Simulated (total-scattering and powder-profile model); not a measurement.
# FeNi: G(r) from the crystal structure

Tetrataenite (FeNi) (space group P4/mmm, No. 123), a = 2.533 Å and c = 3.582 Å. The reduced pair distribution function G(r) below was computed from this structure for X-rays, with data up to Q = 25 Å⁻¹.

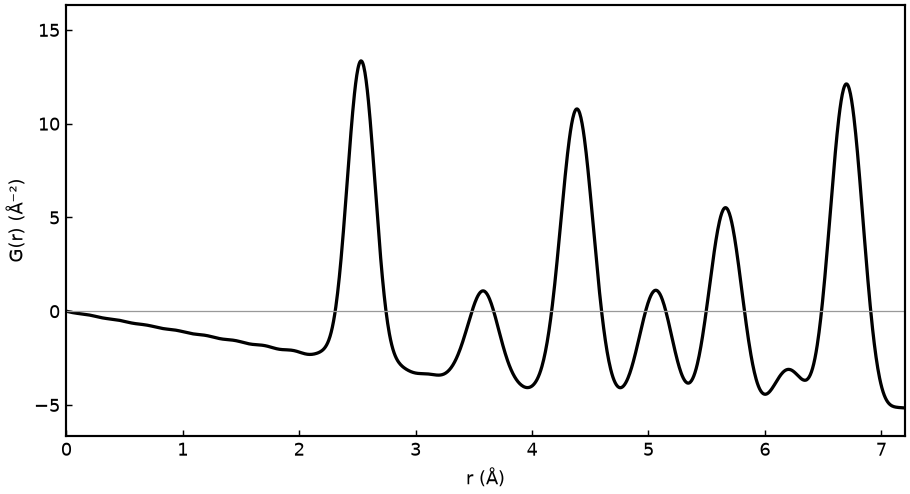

The first peak, at 2.53 Å, comes from Fe–Ni pairs: in the structure Fe has eight Ni neighbours at 2.53 Å. Fe–Fe pairs at 2.53 Å and Ni–Ni pairs at 2.53 Å lie under the same peak or beside it. Next come Fe–Fe pairs at 3.58 Å and Ni–Ni pairs at 3.58 Å. Below the first distance there are no pairs, so G(r) falls along −4πρ₀r, here with ρ₀ = 0.087 atoms/Å³.
